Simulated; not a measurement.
Input of the run:

```
crystal:
  lattice:
    - [4.0594419592, 0.0, 0.0]
    - [0.0, 4.0594419592, 0.0]
    - [0.0, 0.0, 7.6653822463]
  atoms:
    - { symbol: Gd, position: [0.5, 0.0, 0.651], spin: 7.0 }
    - { symbol: Gd, position: [0.0, 0.5, 0.349], spin: 7.0 }
    - { symbol: Ti, position: [0.0, 0.0, 0.0] }
    - { symbol: Ti, position: [0.5, 0.5, 0.0] }
    - { symbol: Si, position: [0.5, 0.0, 0.244] }
    - { symbol: Si, position: [0.0, 0.5, 0.756] }
basis:
  ecutwfc: 420
  ecutrho_ratio: 4
kpoints:
  mp_grid: { grid: [4, 4, 2] }
hamiltonian:
  xc: pbe
  hubbard: { sites: [{ species: Gd, l: f, u_eff: 6.0 }] }
scf:
  occupations: { method: gaussian, width: 0.05 }
output:
  forces: true
  stress: true
  eigenvalues: true
  populations: true
  hubbard: { sites: [{ species: Gd, l: f }] }
magnetization:
  spin_polarized: true
```

Command:
```bash
dft run input.yaml --threads 4 --pin off --max-ram 8192MiB --backend cpu --events-out ev --progress --plain --runs-dir out
```

How will the Gd f shell be filled?

Counting eigenvalues over 0.6 as filled, Gd has 7 filled f states (f⁷), 7 up and 0 down; the eigenvalues sum to 7.0.

The atoms aren't at rest in this cell (largest force 0.7 eV/Å), so the relaxed material can differ. The k mesh is coarse for this system. Spin-orbit coupling is left out, which matters for Gd. Open shells can settle in several states, and this one need not be the lowest.

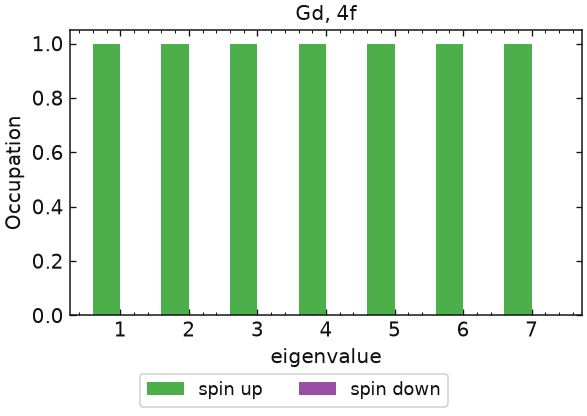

Eigenvalues of the local occupation matrix of the f shell (Löwdin-orthogonalised atomic projectors).

Run time: the PBE+U single point behind this (6 atoms in its input) took 11 s (wall time) on 4 threads of AMD EPYC 7B13 (Zen 3), with a peak memory of 0.7 GiB. The host was shared, so the time is rough. The program was a development build.
